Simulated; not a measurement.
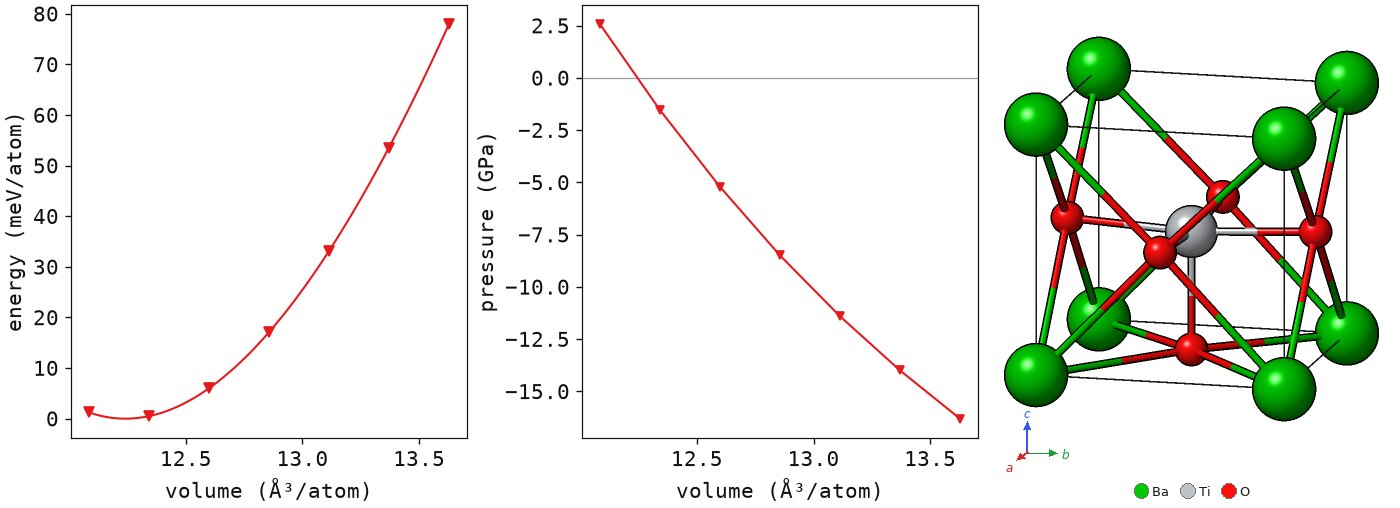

The plot gives the computed energy and pressure against volume for BaTiO₃, space group P4mm (No. 99). The conventional cell is drawn beside the plot.

Structure:
```
CELL_PARAMETERS angstrom
3.99980 0.00000 0.00000
0.00000 3.99980 0.00000
0.00000 0.00000 4.01800
ATOMIC_POSITIONS crystal
Ba 0.00000 0.00000 0.00000
Ti 0.50000 0.50000 0.49000
O 0.00000 0.50000 0.51700
O 0.50000 0.00000 0.51700
O 0.50000 0.50000 0.01900
```

Computed with an electronic-structure code: all-electron LAPW DFT, no spin polarisation; energies at scaled volumes of the given cell, shape and fractions fixed, counted from the fit's minimum, third-order Birch-Murnaghan fit. Level: LDA.

- k mesh: 7×7×7
- occupations: Fermi–Dirac
- smearing width: 0.05 eV
- potentials: all electron LAPW, scalar relativistic
- program settings: basis error eV/atom 0.002

### How stiff is the solid, and where is its volume at rest?

A third-order Birch–Murnaghan fit gives V0 = 12.24 Å³/atom, B0 = 194 GPa and B′ = 4.5.

### Read off the course of the pressure.

It falls from 2.56 GPa at volume 12.08 Å³/atom to −16.31 GPa at 13.63 Å³/atom, and changes sign near 12.25 Å³/atom.

Limits of the calculation: shape and atomic fractions are frozen while scaling, which makes layered, chain and framework solids too stiff.

Time and hardware: a run of the LDA equation of state behind this (5 atoms in its input) took 4.7 min of wall time on 4 threads of Intel Xeon at 2.5 GHz (Skylake/Cascade Lake). The host was shared, so the time is rough. The program was a development build.
